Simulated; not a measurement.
## The antisite P_B in BP (F-43m) at charge +1

How does the lattice of BP (F-43m) respond to P_B at charge +1, and which states lie at the filling edge? The model is a cell of 54 host atoms with 1 B taken out and 1 P put in.

Program: an electronic-structure code. Level of theory: plane-wave PAW DFT, r2SCAN; relaxation and single points of a defect supercell at fixed charge in a uniform background. Results are calculated unless marked as measured.

## Step 1: The starting structure

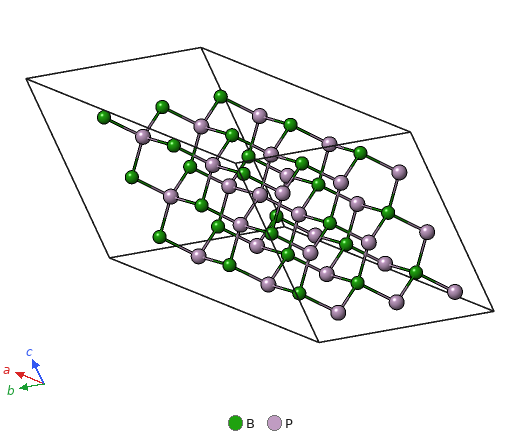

The starting structure, seen from a free direction (boron green, phosphorus pink).

The cell holds 54 atoms: 26 B and 28 P. Cell: a = 9.623 Å, b = 9.623 Å, c = 9.623 Å, α = 60.0°, β = 60.0°, γ = 60.0°. It derives from BP (space group F-43m). Nearest the centre at fractional (0.667, 0.333, 0.667): P47 at 0.00 Å, P40 at 1.96 Å, P22 at 1.96 Å, P24 at 1.96 Å, P28 at 1.96 Å, B43 at 3.21 Å, B35 at 3.21 Å, B11 at 3.21 Å. The cell carries charge +1.

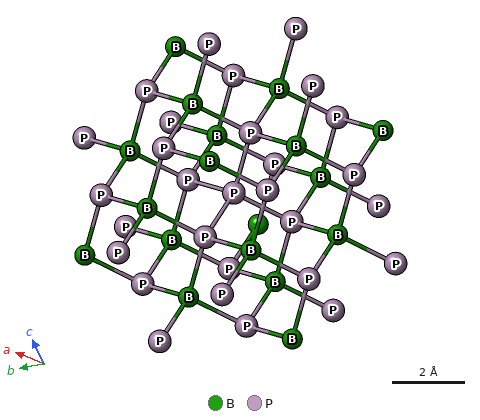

The atoms within 5 Å of the centre.

As a file:

```xyz
54
Lattice="0.0000 6.8048 6.8048 6.8048 0.0000 6.8048 6.8048 6.8048 0.0000" Properties=species:S:1:pos:R:3 pbc="T T T"
B     0.0000    0.0000    0.0000
P     3.4024    3.4024    3.4024
B     2.2683    2.2683    0.0000
P     5.6707    5.6707    3.4024
B     4.5365    4.5365    0.0000
P     7.9389    7.9389    3.4024
B     2.2683    0.0000    2.2683
P     5.6707    3.4024    5.6707
B     4.5365    2.2683    2.2683
P     7.9389    5.6707    5.6707
B     6.8048    4.5365    2.2683
P    10.2072    7.9389    5.6707
B     4.5365    0.0000    4.5365
P     7.9389    3.4024    7.9389
B     6.8048    2.2683    4.5365
P    10.2072    5.6707    7.9389
B     9.0731    4.5365    4.5365
P    12.4755    7.9389    7.9389
B     0.0000    2.2683    2.2683
P     3.4024    5.6707    5.6707
B     2.2683    4.5365    2.2683
P     5.6707    7.9389    5.6707
B     4.5365    6.8048    2.2683
P     7.9389   10.2072    5.6707
B     2.2683    2.2683    4.5365
P     5.6707    5.6707    7.9389
B     4.5365    4.5365    4.5365
P     7.9389    7.9389    7.9389
B     6.8048    6.8048    4.5365
P    10.2072   10.2072    7.9389
B     4.5365    2.2683    6.8048
P     7.9389    5.6707   10.2072
B     6.8048    4.5365    6.8048
P    10.2072    7.9389   10.2072
B     9.0731    6.8048    6.8048
P    12.4755   10.2072   10.2072
B     0.0000    4.5365    4.5365
P     3.4024    7.9389    7.9389
B     2.2683    6.8048    4.5365
P     5.6707   10.2072    7.9389
B     4.5365    9.0731    4.5365
P     7.9389   12.4755    7.9389
B     2.2683    4.5365    6.8048
P     5.6707    7.9389   10.2072
B     4.5365    6.8048    6.8048
P     7.9389   10.2072   10.2072
P     6.8048    9.0731    6.8048
P    10.2072   12.4755   10.2072
B     4.5365    4.5365    9.0731
P     7.9389    7.9389   12.4755
B     6.8048    6.8048    9.0731
P    10.2072   10.2072   12.4755
B     9.0731    9.0731    9.0731
P    12.4755   12.4755   12.4755
```

Known beforehand: the electronic dielectric constant, 9.31, and the static one, 9.42, computed on the host (DFPT, PBEsol, on the r2SCAN cell), and a cell off the functional's own equilibrium shifts the ionic part.

The cell's shortest repeat is 9.6 Å.

The total moment is held at 1 μB.

## Step 2: Relaxing the atoms, r2SCAN

Each atom starts 0.05 Å or so off its site in a random direction: a symmetric start keeps its symmetry, and would miss off-centre moves and Jahn–Teller distortions. Forces are taken on a 2×2×2 shifted mesh. The cell holds 1 electron fewer than the neutral one, with a uniform background that keeps it neutral on the whole. The electron count is odd, so at least one spin is unpaired; this run locks the moment at 1 μB.

Contents of qp1_M1.relax/input.yaml:

```yaml
crystal:
  lattice:
    - [0.0, 2.26826757, 2.26826757]
    - [2.26826757, 0.0, 2.26826757]
    - [2.26826757, 2.26826757, 0.0]
  atoms:
    - { symbol: B, position: [0.0, 0.0, 0.0] }
    - { symbol: P, position: [0.75, 0.75, 0.75] }
  supercell: [3, 3, 3]
  defects: [{ substitution: { at: 46, symbol: P } }]
total_charge: 1
basis:
  ecutwfc: 500
  xc_grid: 2
hamiltonian:
  xc: r2scan
kpoints:
  mp_grid: { grid: [2, 2, 2], shift: [0.5, 0.5, 0.5] }
magnetization:
  spin_polarized: true
  initial_magnetization: 1
  spin_locking: { lock_magnetization: hard }
scf:
  occupations: { method: fixed }
  max_iter: 60
output:
  forces: true
  charged_corrections: { epsilon: 9.31, static_epsilon: 9.42 }
relax:
  f_tol: 0.02
  max_steps: 80
  random_displacement: { amplitude: 0.05, seed: 5103 }
checkpoint:
  write: "../qp1_M1.relax.run"
  compress: false
  write_wavefunctions: true
  write_every: 100000
```

The run is started by

```sh
> dft run input.yaml --threads 4 --pin off --max-ram 7536MiB --backend cpu --events-out ev --progress --plain --runs-dir out
```

Numbers of over 12 decimals in the logs are rounded to 6 here.

The log of the run:

```text
[... repeated set-up lines and file paths are left out, and long positions are rounded to six places ...]
Warning: This run holds its total moment fixed (magnetization.spin_locking.lock_magnetization: hard) and mixes its density by anderson or broyden (scf.mixing.algorithm, typed or taken by auto). [...]
Engine: dft, aarch64-unknown-linux-gnu
Pseudopotentials: kind: paw
Pseudopotential: B, paw, valence charge 3, recommended cutoff 500 eV (meta_gga), B.paw
Pseudopotential: P, paw, valence charge 5, recommended cutoff 500 eV (meta_gga), P.paw
Functional definition: r2SCAN
  parameter k0 = 0.174
  parameter k1 = 0.065
  parameter a1 = 4.9479
  exchange = r2scan_x(k0 = k0, k1 = k1, a1 = a1)
  correlation = r2scan_c
Crystal: 54 atoms, lattice volume = 630.197 Å³
Basis set: ecut = 500 eV, 16049 PW (Γ), exchange–correlation on 144×144×144 points (8 copies of the dense FFT grid, shifted against one another)
Bands: 163, of which v1, the nominal top of the filled ones, is band 109 counted from 1 (108 counted from 0)
Symmetry: 1 space group operations
k-points: 4 of 8 (time reversal used)
Non-local potential: B, projectors of the file, l = 0: 2, l = 1: 2, l = 2: 1
Non-local potential: P, projectors of the file, l = 0: 2, l = 1: 2, l = 2: 2
PAW form: soft (Blöchl's): semilocal exchange-correlation on the pseudo side does not see the compensation charge
PAW frozen core: B, regenerated for the run's functional (the file was generated under x = pbe(κ = 0.804, μ = 0.219515), c = pbe(β = 0.066725))
PAW frozen core: P, regenerated for the run's functional (the file was generated under x = pbe(κ = 0.804, μ = 0.219515), c = pbe(β = 0.066725))
PAW one-centre angular grid: B, 302 points (default); XC on 160 Gauss nodes
PAW one-centre angular grid: P, 302 points (default); XC on 160 Gauss nodes
Initial density: superposition of atomic densities (chi_scale 0.1, normalization cell)
Starting moments: Σ|m| = 1 μB on 54 of 54 sites
Initial wavefunctions: pseudopotential atomic-orbital guess
Functional: x = r2scan, c = r2scan; τ floored in thin density (d = 2e-4 eV/Å³)
SCF iter   1: F=—  HF=-25367.571697 eV  |F-HF|=—  |Δ(HF+E_count)|=         —  Δρ=4.34e-2 (↑4.28e-2 ↓4.34e-2)  dr2=5.11e1  dr2_τ=1.34e0  dr2_m=3.82e-3  M=1.000 μB ∫|m|=1.000 μB  β_m=1.20  ethr=3.10e-3  ⟨swp⟩=6.0  Hψ=4718  notcnv=0  defer=398
preconditioner: auto → Resta (q_TF=auto, 2.284 Å⁻¹)  ε∞=4.5  [insulator: Δε(μ)=0.032 eV  Ē_g=11.683 eV  n_scr=136 (ndim 8)  ℏωp=21.8 eV  f_vac=0.000  ε∞_Penn≈4.5]
spin=Collinear: Resta preconditioning applied to the charge; magnetization (m = ρ↑ − ρ↓) channel mixes plain (no charge-response kernel on spin).
SCF iter   2: F=—  HF=-25360.174150 eV  |F-HF|=—  |Δ(HF+E_count)|=    7.40e0  Δρ=2.98e-2 (↑2.97e-2 ↓2.98e-2)  dr2=2.25e1  dr2_τ=4.25e-2  dr2_m=7.91e-4  M=1.000 μB ∫|m|=1.012 μB  β_m=1.20  ethr=3.10e-3  ⟨swp⟩=3.0  Hψ=2145  notcnv=0  defer=411  κ⁻¹=1.0e0(r=1)
SCF iter   3: F=—  HF=-25356.746189 eV  |F-HF|=—  |Δ(HF+E_count)|=    3.43e0  Δρ=1.06e-2 (↑1.06e-2 ↓1.06e-2)  dr2=2.57e0  dr2_τ=9.81e-3  dr2_m=1.45e-4  M=1.000 μB ∫|m|=1.072 μB  β_m=1.20  ethr=3.10e-3  ⟨swp⟩=3.9  Hψ=1891  notcnv=0  defer=413  κ⁻¹=5.1e-2(r=2)
SCF iter   4: F=—  HF=-25356.652604 eV  |F-HF|=—  |Δ(HF+E_count)|=   9.36e-2  Δρ=5.25e-3 (↑5.21e-3 ↓5.25e-3)  dr2=7.37e-1  dr2_τ=1.76e-3  dr2_m=5.69e-5  M=1.000 μB ∫|m|=1.064 μB  β_m=1.20  ethr=1.18e-3  ⟨swp⟩=2.9  Hψ=1921  notcnv=0  defer=414  κ⁻¹=8.9e-3(r=3)
SCF iter   5: F=—  HF=-25356.620337 eV  |F-HF|=—  |Δ(HF+E_count)|=   3.23e-2  Δρ=1.11e-3 (↑1.11e-3 ↓1.08e-3)  dr2=3.06e-2  dr2_τ=5.16e-4  dr2_m=8.96e-5  M=1.000 μB ∫|m|=1.048 μB  β_m=1.20  ethr=3.40e-4  ⟨swp⟩=4.0  Hψ=1722  notcnv=0  defer=419  κ⁻¹=9.1e-5(r=4)
SCF iter   6: F=—  HF=-25356.622389 eV  |F-HF|=—  |Δ(HF+E_count)|=   2.05e-3  Δρ=7.02e-4 (↑6.94e-4 ↓7.02e-4)  dr2=8.30e-3  dr2_τ=1.47e-4  dr2_m=2.76e-5  M=1.000 μB ∫|m|=1.053 μB  β_m=1.20  ethr=1.41e-5  ⟨swp⟩=4.0  Hψ=1831  notcnv=0  defer=420  κ⁻¹=7.7e-5(r=5)
SCF iter   7: F=—  HF=-25356.625068 eV  |F-HF|=—  |Δ(HF+E_count)|=   2.68e-3  Δρ=3.28e-4 (↑3.28e-4 ↓3.26e-4)  dr2=1.44e-3  dr2_τ=3.96e-5  dr2_m=1.16e-5  M=1.000 μB ∫|m|=1.052 μB  β_m=1.20  ethr=3.82e-6  ⟨swp⟩=3.0  Hψ=2278  notcnv=0  defer=420  κ⁻¹=1.5e-5(r=6)
SCF iter   8: F=—  HF=-25356.625826 eV  |F-HF|=—  |Δ(HF+E_count)|=   7.58e-4  Δρ=1.19e-4 (↑1.18e-4 ↓1.19e-4)  dr2=2.43e-4  dr2_τ=2.99e-6  dr2_m=2.20e-6  M=1.000 μB ∫|m|=1.051 μB  β_m=1.20  ethr=6.61e-7  ⟨swp⟩=2.2  Hψ=1798  notcnv=0  defer=420  κ⁻¹=5.2e-6(r=7)
SCF iter   9: F=—  HF=-25356.625962 eV  |F-HF|=—  |Δ(HF+E_count)|=   1.37e-4  Δρ=2.71e-5 (↑2.47e-5 ↓2.71e-5)  dr2=9.76e-6  dr2_τ=2.75e-7  dr2_m=9.86e-7  M=1.000 μB ∫|m|=1.051 μB  β_m=1.20  ethr=1.12e-7  ⟨swp⟩=2.9  Hψ=1798  notcnv=0  defer=420  κ⁻¹=6.7e-7(r=8)
SCF iter  10: F=—  HF=-25356.625962 eV  |F-HF|=—  |Δ(HF+E_count)|=   1.43e-7  Δρ=1.08e-5 (↑1.07e-5 ↓1.08e-5)  dr2=2.20e-6  dr2_τ=1.43e-7  dr2_m=3.81e-8  M=1.000 μB ∫|m|=1.051 μB  β_m=1.20  ethr=4.50e-9  ⟨swp⟩=5.4  Hψ=4091  notcnv=0  κ⁻¹=1.4e-7(r=8)
SCF iter  11: F=-25356.625958 eV  HF=-25356.625959 eV  |F-HF|=7.76e-7  |Δ(HF+E_count)|=   3.60e-6  Δρ=5.32e-6 (↑4.88e-6 ↓5.32e-6)  dr2=3.69e-7  dr2_τ=3.17e-8  dr2_m=1.83e-8  M=1.000 μB ∫|m|=1.051 μB  ethr=1.01e-9  ⟨swp⟩=3.5  Hψ=3136  notcnv=0
SCF 1 converged in 11 iterations: F = -25356.625958 eV  dr2 = 3.69e-7
  greatest PAW one-centre occupation: 0.797 electrons in one spin orbital (limit 2), on the P atom at site 46 (counted from 0), in its partial waves of l = 0
relax step   1: F+E_penalty+E_count = -25356.62595809 eV  Δ(F+E_penalty+E_count) = +0.000e0 eV  max|allowed force component| = 4.025e0 eV/Å  Δτ_max = 0.0000 Å  (11 SCF iters, dr2 threshold 1.00e-5 eV, accepted)
[... the SCF cycles and remarks between the steps are left out from here to the last step ...]
relax step   2: F+E_penalty+E_count = -25359.65026348 eV  Δ(F+E_penalty+E_count) = -3.024e0 eV  max|allowed force component| = 1.187e0 eV/Å  Δτ_max = 0.1957 Å  (9 SCF iters, dr2 threshold 1.00e-4 eV, accepted)
relax step   3: F+E_penalty+E_count = -25360.02182350 eV  Δ(F+E_penalty+E_count) = -3.716e-1 eV  max|allowed force component| = 3.451e-1 eV/Å  Δτ_max = 0.0564 Å  (7 SCF iters, dr2 threshold 8.81e-5 eV, accepted)
relax step   4: F+E_penalty+E_count = -25360.01768888 eV  Δ(F+E_penalty+E_count) = +4.135e-3 eV  max|allowed force component| = 2.893e-1 eV/Å  Δτ_max = 0.0696 Å  (7 SCF iters, dr2 threshold 1.01e-5 eV, rejected (line search))
relax step   5: F+E_penalty+E_count = -25360.03190306 eV  Δ(F+E_penalty+E_count) = -1.008e-2 eV  max|allowed force component| = 2.292e-2 eV/Å  Δτ_max = 0.0344 Å  (10 SCF iters, accepted)
SCF iter   1: F=—  HF=-25360.031949 eV  |F-HF|=—  |Δ(HF+E_count)|=         —  Δρ=2.60e-5 (↑2.56e-5 ↓2.60e-5)  dr2=1.59e-5  dr2_τ=1.81e-6  dr2_m=4.95e-8  M=1.000 μB ∫|m|=1.052 μB  β_m=1.20  ethr=2.61e-8  ⟨swp⟩=5.9  Hψ=3334  notcnv=0  defer=419
SCF iter   2: F=—  HF=-25360.031954 eV  |F-HF|=—  |Δ(HF+E_count)|=   4.96e-6  Δρ=1.85e-5 (↑1.85e-5 ↓1.85e-5)  dr2=7.12e-6  dr2_τ=1.62e-8  dr2_m=2.83e-9  M=1.000 μB ∫|m|=1.052 μB  β_m=1.20  ethr=7.34e-9  ⟨swp⟩=1.6  Hψ=1801  notcnv=0  defer=419  κ⁻¹=1.0e0(r=1)
SCF iter   3: F=—  HF=-25360.031954 eV  |F-HF|=—  |Δ(HF+E_count)|=   6.97e-7  Δρ=8.99e-6 (↑8.98e-6 ↓8.99e-6)  dr2=1.39e-6  dr2_τ=4.05e-9  dr2_m=7.83e-10  M=1.000 μB ∫|m|=1.052 μB  β_m=1.20  ethr=3.28e-9  ⟨swp⟩=2.1  Hψ=1517  notcnv=0  defer=419  κ⁻¹=1.7e-1(r=2)
SCF iter   4: F=—  HF=-25360.031954 eV  |F-HF|=—  |Δ(HF+E_count)|=   1.28e-8  Δρ=3.16e-6 (↑3.16e-6 ↓3.15e-6)  dr2=2.24e-7  dr2_τ=5.49e-10  dr2_m=5.05e-10  M=1.000 μB ∫|m|=1.052 μB  β_m=1.20  ethr=6.39e-10  ⟨swp⟩=2.5  Hψ=1714  notcnv=0  defer=419  κ⁻¹=8.1e-3(r=3)
SCF iter   5: F=—  HF=-25360.031954 eV  |F-HF|=—  |Δ(HF+E_count)|=   2.69e-8  Δρ=7.96e-7 (↑7.86e-7 ↓7.96e-7)  dr2=1.54e-8  dr2_τ=6.81e-11  dr2_m=3.72e-10  M=1.000 μB ∫|m|=1.052 μB  β_m=1.20  ethr=4.61e-11  ⟨swp⟩=4.5  Hψ=3571  notcnv=0  κ⁻¹=4.6e-4(r=4)
SCF iter   6: F=-25360.031954 eV  HF=-25360.031954 eV  |F-HF|=1.46e-11  |Δ(HF+E_count)|=   3.81e-9  Δρ=4.04e-7 (↑4.02e-7 ↓4.04e-7)  dr2=4.08e-9  dr2_τ=2.26e-11  dr2_m=5.21e-11  M=1.000 μB ∫|m|=1.052 μB  ethr=7.08e-12  ⟨swp⟩=3.4  Hψ=3021  notcnv=0
SCF 6 converged in 6 iterations: F = -25360.031954 eV  dr2 = 4.08e-9
relax step   6: F+E_penalty+E_count = -25360.03195368 eV  Δ(F+E_penalty+E_count) = -5.063e-5 eV  max|allowed force component| = 9.885e-3 eV/Å  Δτ_max = 0.0009 Å  (6 SCF iters, accepted)
NSCF: frozen V_eff on 4 k-points
the band table was solved once a step of the walk had ended and its energy, with any forces and stress, was formed, with the checks that follow a solve (7724 applications of the Hamiltonian). They found nothing against the state; [...]
iter 1 solved again at ethr=1.89e-12 eV; its pass at ethr=3.10e-3 eV (dr2=4.10e-9 eV) is discarded
SCF iter   1: F=—  HF=-25360.031954 eV  |F-HF|=—  |Δ(HF+E_count)|=         —  Δρ=4.04e-7 (↑4.03e-7 ↓4.04e-7)  dr2=4.09e-9  dr2_τ=2.27e-11  dr2_m=5.26e-11  M=1.000 μB ∫|m|=1.052 μB  β_m=1.20  ethr=1.89e-12  ⟨swp⟩=2.5  Hψ=4509  notcnv=0
SCF iter   2: F=-25360.031954 eV  HF=-25360.031954 eV  |F-HF|=2.22e-10  |Δ(HF+E_count)|=  3.38e-10  Δρ=2.96e-7 (↑2.94e-7 ↓2.96e-7)  dr2=2.18e-9  dr2_τ=8.12e-12  dr2_m=4.06e-12  M=1.000 μB ∫|m|=1.052 μB  ethr=1.89e-12  ⟨swp⟩=2.0  Hψ=2132  notcnv=0
SCF 7 converged in 2 iterations: F = -25360.031954 eV  dr2 = 2.18e-9
NSCF: frozen V_eff on 4 k-points
the band table was solved once a step of the walk had ended and its energy, with any forces and stress, was formed, with the checks that follow a solve (4801 applications of the Hamiltonian). They found nothing against the state; [...]
SCF converged after 2 iterations
Stability not checked: this state was not tested for a lower state beside it, because the mixer in use, unlike msr1, does not test its closes by its own steps (another_mixer; see scf.mixing.algorithm and scf.lower_state_search)
Magnetization: 1.0000 μB (109.0000 up, 108.0000 down)
Absolute magnetization: 1.0548 μB (∫|ρ↑−ρ↓|, with the PAW one-centre terms)
Spin contamination: 0.0019 ħ² per cell (⟨S²⟩ above its minimum at these occupations)
Per-site moments (μB) at R_I (Å): [(0.00277689, 0.808366), (0.00700624, 0.804724), (0.0023291, 0.808321), [... 51 left out ...]
Free energy (F): -25360.031954 eV
Harris-Foulkes:  -25360.031954 eV  (|F-HF|=2.22e-10)
Internal energy: -25360.031954 eV  (E = F + TS)
E sigma→0 (E₀):  -25360.031954 eV
Fermi energy:    10.725426 (↑ 10.725426, ↓ 9.133893) eV
--- Per-component energies (eV) ---
  E_band       = 542.579935
  E_kinetic    = 3299.915042
  E_local      = -1796.638715  (includes V_loc(G=0)·N_el)
  E_nonlocal   = 1213.098895
  E_hartree    = 460.119241
  E_xc         = -2481.319439
  E_vxc        = -2936.417213  (∫ρ·V_xc dr)
  E_paw        = -18203.003701  (= ΣΔE_a)
  E_vpaw       = -291.633315  (= ΣTr[D̂ρ^β])
  E_aug_tail   = -0.000025  (compensation charges beyond the density's cutoff)
  E_vtau       = 134.016784  (kinetic-family band-sum trace: ∫τ·v_τ [+ j·A + Jᵃ·Aᵃ] dr)
  E_ewald      = -7849.180178
  E_core_change = -3.023074  (= ΣΔE_core)
  E_smearing   = -0.000000  (= −TS)
  E_closure    = 0.000000  (closes the sum)
  E_deformation_potential = 16.428925  (in the stress; not in F)
  Σ components = -25360.031954   (vs F -25360.031954, Δ=0.00e0)
--- Forces (eV/Å), atoms counted from 1 ---
  atom   1  B     -0.00065635     0.00072731    -0.00034079
  atom   2  P     -0.00025762     0.00091811     0.00075922
  [... 8 atoms left out ...]
  atom  11  B      0.00047044    -0.00078785     0.00033443
  [... 10 atoms left out ...]
  atom  22  P      0.00478282     0.00860039     0.00274881
  [... 1 atom left out ...]
  atom  24  P     -0.00396095    -0.00233647     0.00022440
  atom  25  B      0.00057338    -0.00004102    -0.00034597
  [... 2 atoms left out ...]
  atom  28  P      0.00393985    -0.00249077     0.00272914
  [... 8 atoms left out ...]
  atom  37  B      0.00104691    -0.00008118    -0.00044997
  [... 2 atoms left out ...]
  atom  40  P     -0.00341970     0.00275649     0.00006544
  [... 2 atoms left out ...]
  atom  43  B      0.00047122    -0.00012822     0.00065001
  [... 3 atoms left out ...]
  atom  47  P     -0.00313117    -0.00402805    -0.00988871
  [... 5 atoms left out ...]
  atom  53  B     -0.00043375     0.00026519    -0.00015570
  [... 1 atom left out ...]
  max |Σ_I F_I| component: 1.28e-3 eV/Å
--- Charged-cell corrections in eV (Makov–Payne, q = +1.000 e, ε = 9.420) ---
  F (periodic)     = -25360.031954  (uncorrected; the corrections below are reported, never added to it)
  E_corr1          = +0.257485  (monopole, q²α_M/2εL)
  F Makov-Payne    = -25359.774469  (F + E_corr1; no measured alignment; for a localised charge, not one spread in a band: unchecked)
  no potential alignment in this run, which stands beside a crystal: run the host's input off dft write-host-input, and read the two finished runs by dft place-levels (neither reads a slab, a wire or a sheet, whose cell leaves a vacuum)
--- Band table (eV; the first three rows and the last of 8) ---
  k-point 0 ↑: bands = ["-7.1493", "-6.0978", "-5.5361", "-5.2380", [... 155 left out ...] "15.6850", "15.8163", "15.8163", "16.7678"]
  k-point 1 ↑: bands = ["-6.9659", "-6.2647", "-5.9075", "-5.5132", [... 155 left out ...] "15.7404", "15.8264", "15.8734", "15.9413"]
  [... further k-points left out ...]
--- Relaxed structure (6 steps of the walk, 5 accepted, 0 SCFs on fresh bases) ---
  F+E_penalty+E_count = -25360.03195368 eV   max|allowed force component| = 9.885e-3 eV/Å
  atoms:
    - { symbol: B, position: [-0.000137, 0.000186, -0.000535] }
    - { symbol: P, position: [0.250043, 0.250270, 0.249650] }
    [... 8 atoms left out ...]
    - { symbol: B, position: [0.001405, 0.335027, 0.666966] }
    [... 10 atoms left out ...]
    - { symbol: P, position: [0.576109, 0.243799, 0.575695] }
    [... 1 atom left out ...]
    - { symbol: P, position: [0.573209, 0.240894, 0.942599] }
    - { symbol: B, position: [0.328690, 0.335025, 0.001405] }
    [... 2 atoms left out ...]
    - { symbol: P, position: [0.573244, 0.610587, 0.572829] }
    [... 8 atoms left out ...]
    - { symbol: B, position: [0.667356, -0.003636, 0.001402] }
    [... 2 atoms left out ...]
    - { symbol: P, position: [0.942946, 0.240915, 0.572818] }
    [... 2 atoms left out ...]
    - { symbol: B, position: [0.667361, 0.335028, 0.001011] }
    [... 3 atoms left out ...]
    - { symbol: P, position: [0.667840, 0.335491, 0.667418] }
    [... 5 atoms left out ...]
    - { symbol: B, position: [0.667364, 0.669069, 0.666962] }
    [... 1 atom left out ...]
```

It took 7.3 min on 4 threads of Arm Neoverse V1, shared host; peak memory 3.6 GiB.

[end of part 1 of 2]

[Logs are printed without paths, hosts, clocks, repeated set-up lines and the standing remarks that a program may print on its own settings, such as how far it seeks lower states.]

[Hosts, paths, dates, database ids (printed as entryN), source tags and the programs' standing remarks are cut or masked in the printed files.]

[A defect's name tells the site on which it was built; relaxed atoms can leave that site.]

[For some hosts the program warned that the k-mesh of the response run may be too coarse for force constants and the static dielectric constant; such warnings are not shown here.]
